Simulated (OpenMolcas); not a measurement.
Multiconfigurational calculation, with input and output: Pa⁴⁺

Pa⁴⁺, among 7 point charges of −0.5 e at 2.52 Å, pentagonal bipyramid (D5h), axial distortion 0.94, whose field is part of the energies. Computed at this level: state-averaged CASSCF, active space 1 electron in the shell 5f, basis ANO-RCC-VDZP, DKH2 scalar Hamiltonian, spin-orbit coupling by RASSI with atomic mean-field integrals (OpenMolcas).

## Input
```
&GATEWAY
Coord
1

Pa 0.0 0.0 0.0
Basis=ANO-RCC-VDZP
Group=NoSym
NoMove
AngMom=0.0 0.0 0.0
AMFI
XField
7 Angstrom 0
2.520000 0.000000 0.000000 -0.500000
0.778723 2.396662 0.000000 -0.500000
-2.038723 1.481219 0.000000 -0.500000
-2.038723 -1.481219 0.000000 -0.500000
0.778723 -2.396662 0.000000 -0.500000
0.000000 0.000000 2.368800 -0.500000
0.000000 0.000000 -2.368800 -0.500000
&SEWARD
&RASSCF
FileOrb=start.orb
Symmetry=1
Spin=2
nActEl=1 0 0
Inactive=43
Ras2=7
CIRoot=7 7 1
SDav=7
CIMx=300
Iter=120 100
PrWF=0.3
OrbListing=Nothing
MaxOrb=0
>>> COPY $Project.JobIph JOB001
&RASSI
NrOfJobIphs=1 7
1 2 3 4 5 6 7
IphNames
JOB001
EJob
SpinOrbit
DIPRint=1.0
SOCoupling=1000.0
Subsets=2
Property=9
'ANGMOM' 1 'ANGMOM' 2 'ANGMOM' 3 'MLTPL  1' 1 'MLTPL  1' 2 'MLTPL  1' 3
'AMFI' 1 'AMFI' 2 'AMFI' 3
SOProperty=3
'ANGMOM' 1 'ANGMOM' 2 'ANGMOM' 3
```

The file start.orb holds starting orbitals from an earlier step. A driver script formed the levels outside the program, from RASSI's spin-orbit matrix and the active-space energies, averaged over the components of each term or state.

Hardware: 1 thread of Arm Neoverse V2, 24 GiB of memory available, shared host.

Run as:
```bash
OMP_NUM_THREADS=1 MOLCAS_MEM=2252 MOLCAS_PROJECT=a pymolcas a.inp > a.log  # once for each step of the input, in one work folder
```

## Log (extracts)
```
--- SEWARD ---
Basis set label: PA.ANO-RCC...8S7P5D3F1G.

      Electronic valence basis set:
      ------------------
      Associated Effective Charge  91.000000 au
      Associated Actual Charge     91.000000 au
      Nuclear Model: Point charge

      Shell  nPrim  nBasis  Cartesian Spherical Contaminant
         s      27       8        X
         p      24       7        X
         d      18       5                 X
         f      14       3                 X
         g       6       1                 X
                  Relativistic Douglas-Kroll-Hess integrals:
                    - DKH order of Hamiltonian: 2
                    - DKH order of Properties : 0
                  Atomic mean-field integrals
--- RASSCF ---
Wave function specifications:
      -----------------------------

      Number of closed shell electrons          86
      Number of electrons in active shells       1
      Max number of holes in RAS1 space          0
      Max nr of electrons in RAS3 space          0
      Number of inactive orbitals               43
      Number of active orbitals                  7
      Number of secondary orbitals              34
      Spin quantum number                      0.5
      State symmetry                             1
Orbital specifications:
      -----------------------

      Symmetry species                           1
                                                 a
      Frozen orbitals                            0
      Inactive orbitals                         43
      Active orbitals                            7
      RAS1 orbitals                              0
      RAS2 orbitals                              7
      RAS3 orbitals                              0
      Secondary orbitals                        34
      Deleted orbitals                           0
      Number of basis functions                 84
      Number of CSFs                             7
      Number of root(s) required                 7
      Iter CI   SX   CI       RASSCF       Energy    max ROT     max BLB   max BLB  Level Ln srch  Step   QN
          iter iter root      energy       change     param      element    value   shift minimum  type update
 Nr of preliminary CI iterations:   1
      Total energies have been shifted. Add               -27000.00 au
        1   1    7    0  -178.32850482    0.00E+00  -1.35E-01*  42  54 1  2.11E-01*  0.37   0.00    SX    NO
        2   1    5    0  -178.41595720   -8.75E-02*  8.59E-03   36  65 1  5.06E-02*  0.47   0.00    SX    NO
        3   1    5    0  -178.41946596   -3.51E-03*  3.69E-03   42  54 1  1.49E-02*  0.46   0.00    SX    NO
        4   1    5    0  -178.41971772   -2.52E-04*  1.08E-03   42  54 1  4.31E-03*  0.46   0.00    SX    NO
        5   1    5    0  -178.41974220   -2.45E-05*  4.81E-04   42  54 1  1.55E-03*  0.46   1.45    LS   YES
        6   1    5    0  -178.41974479   -2.59E-06* -3.50E-04   37  66 1 -6.66E-04*  0.46   1.00    QN   YES
        7   1    4    0  -178.41974542   -6.37E-07* -1.97E-04   43  47 1  1.59E-04*  0.46   0.98    QN   YES
        8   1    4    0  -178.41974547   -4.53E-08* -1.70E-04   43  47 1  8.35E-05   0.46   1.86    LS   YES
        9   1    4    0  -178.41974548   -1.23E-08*  4.97E-05   43  58 1 -1.95E-05   0.46   1.00    QN   YES
       10   1    3    0  -178.41974548   -2.68E-09   2.55E-05   38  67 1  6.19E-06   0.46   1.49    QN   YES
      Convergence after 10 iterations
       11   1    3    0  -178.41974548   -2.98E-10   2.55E-05   43  47 1 -1.02E-06   0.46   1.49    QN   YES
      Natural orbitals and occupation numbers for root  1
      sym 1:   0.000000   1.000000   0.000000   0.000000   0.000000  -0.000000   0.000000
      Natural orbitals and occupation numbers for root  2
      sym 1:  -0.000000   0.000000  -0.000000  -0.000000   0.000000   1.000000   0.000000
      Natural orbitals and occupation numbers for root  3
      sym 1:   0.000000  -0.000000   0.000000   0.000000   1.000000   0.000000   0.000000
::    RASSCF root number  1 Total energy: -27178.42149588
::    RASSCF root number  2 Total energy: -27178.42149588
::    RASSCF root number  3 Total energy: -27178.41974325
::    RASSCF root number  4 Total energy: -27178.41974325
::    RASSCF root number  5 Total energy: -27178.41877431
::    RASSCF root number  6 Total energy: -27178.41877431
::    RASSCF root number  7 Total energy: -27178.41819150
--- RASSI ---
SPIN-FREE ENERGIES:
  (Shifted by EMIN (a.u.) =     -27178.4214958757)

 SF State       Relative EMIN(au)   Rel lowest level(eV)    D:o, cm**(-1)      L_eff

     1             0.0000000000        0.0000000000              0.0000         3.0
     2             0.0000000000        0.0000000000              0.0000         3.0
     3             0.0017526232        0.0476913068            384.6563         3.0
     4             0.0017526247        0.0476913471            384.6567         3.0
     5             0.0027215609        0.0740574458            597.3136         3.0
     6             0.0027215609        0.0740574458            597.3136         3.0
     7             0.0033043760        0.0899166529            725.2267         3.0
     Dipole printing threshold changed to   1.00000000E+00

++ Dipole transition strengths (spin-free states):
   -----------------------------------------------
     for osc. strength at least  1.00000000E+00

  ( Max oscillator strength is only    3.1597234579722713E-008 )
--
Eigenvalues of complex Hamiltonian:
   -----------------------------------
  (Shifted by EMIN (a.u.) =     -27178.4214958757)

 SO State       Relative EMIN(au)   Rel lowest level(eV)    D:o, cm**(-1)     J-value

     1            -0.0161216845        0.0000000000              0.0000         2.1
     2            -0.0161216845        0.0000000000              0.0000         2.1
     3            -0.0143843442        0.0472754388            381.3021         1.2
     4            -0.0143843442        0.0472754388            381.3021         1.2
     5            -0.0142891863        0.0498648169            402.1869         2.5
     6            -0.0142891863        0.0498648169            402.1869         2.5
     7             0.0128704541        0.7889162804           6363.0389         2.6
     8             0.0128704541        0.7889162804           6363.0389         2.6
     9             0.0137531909        0.8129367728           6556.7773         3.2
    10             0.0137531909        0.8129367728           6556.7773         3.2
    11             0.0151769587        0.8516794691           6869.2582         3.5
    12             0.0151769587        0.8516794691           6869.2582         3.5
    13             0.0152473571        0.8535951064           6884.7088         1.4
    14             0.0152473571        0.8535951064           6884.7088         1.4
Weights of the five most important spin-orbit-free states for each spin-orbit state.

 SO State  Total energy (au)           Spin-free states, spin, and weights
 -------------------------------------------------------------------------------------------------------
    1        -0.016122       1 0.5  0.3689    2 0.5  0.3689    3 0.5  0.1311    4 0.5  0.1311    5 0.5  0.0000
    2        -0.016122       1 0.5  0.3689    2 0.5  0.3689    3 0.5  0.1311    4 0.5  0.1311    5 0.5  0.0000
    3        -0.014384       6 0.5  0.4160    5 0.5  0.4160    2 0.5  0.0840    1 0.5  0.0840    7 0.5  0.0000
    4        -0.014384       6 0.5  0.4160    5 0.5  0.4160    2 0.5  0.0840    1 0.5  0.0840    7 0.5  0.0000
    5        -0.014289       7 0.5  0.4029    4 0.5  0.2985    3 0.5  0.2985    5 0.5  0.0000    6 0.5  0.0000
    6        -0.014289       7 0.5  0.4029    4 0.5  0.2985    3 0.5  0.2985    5 0.5  0.0000    6 0.5  0.0000
    7         0.012870       1 0.5  0.4160    2 0.5  0.4160    5 0.5  0.0840    6 0.5  0.0840    4 0.5  0.0000
    8         0.012870       1 0.5  0.4160    2 0.5  0.4160    5 0.5  0.0840    6 0.5  0.0840    4 0.5  0.0000
    9         0.013753       3 0.5  0.3689    4 0.5  0.3689    2 0.5  0.1311    1 0.5  0.1311    7 0.5  0.0000
   10         0.013753       3 0.5  0.3689    4 0.5  0.3689    2 0.5  0.1311    1 0.5  0.1311    7 0.5  0.0000
   11         0.015177       7 0.5  0.5971    4 0.5  0.2015    3 0.5  0.2015    6 0.5  0.0000    5 0.5  0.0000
   12         0.015177       7 0.5  0.5971    4 0.5  0.2015    3 0.5  0.2015    6 0.5  0.0000    5 0.5  0.0000
```

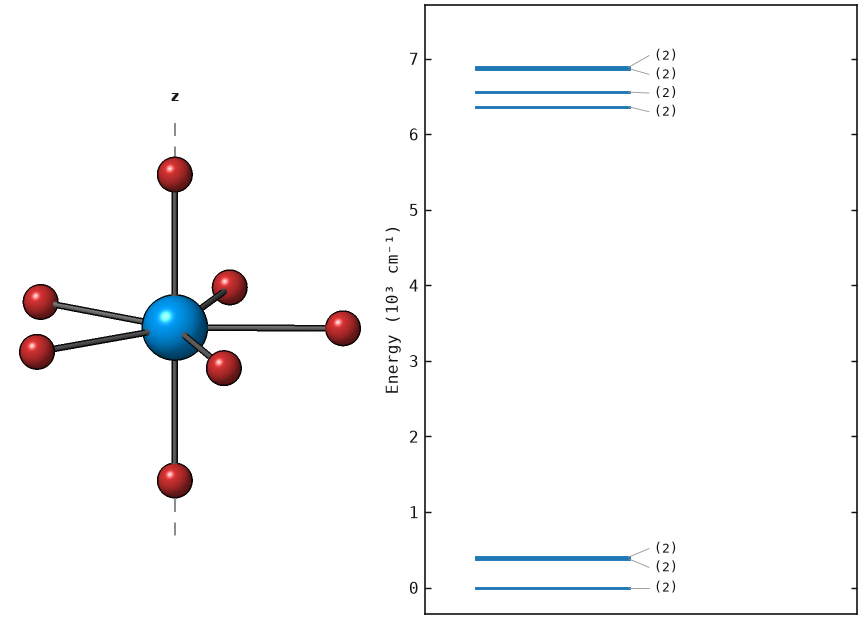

**Figure 1.** Pa⁴⁺ (5f) among 7 point charges of −0.5 e at 2.52 Å, arranged as: pentagonal bipyramid (D5h), axial distortion 0.94, with its levels. Labels give the representation in O, Td, D4 or D3 as the site allows (double group for half-integer spin) where it could be assigned and, in brackets, the degeneracy; spin-free states, where drawn, share the zero of the spin-orbit levels. The ground level is a Kramers doublet, 100 % from states of spin multiplicity 2, effective J = 2.50, with |mJ| = 3/2 the largest share (100 %). Its principal g values are 0.00, 0.00 and 2.52, easy-axis. The next level lies at 381 cm⁻¹. The lowest J multiplet spreads over 402 cm⁻¹.

## Results in brief

| quantity | value |
| --- | --- |
| outcome | converged |
| energy of the lowest spin-free term | −27178.42150 hartree |
| energy of the lowest spin-orbit level | −27178.43762 hartree |
| largest spread among components of a term | 0.0 cm⁻¹ |
| wall time | 3.7 s |

## Remarks

To bear in mind: point charges have no covalency.
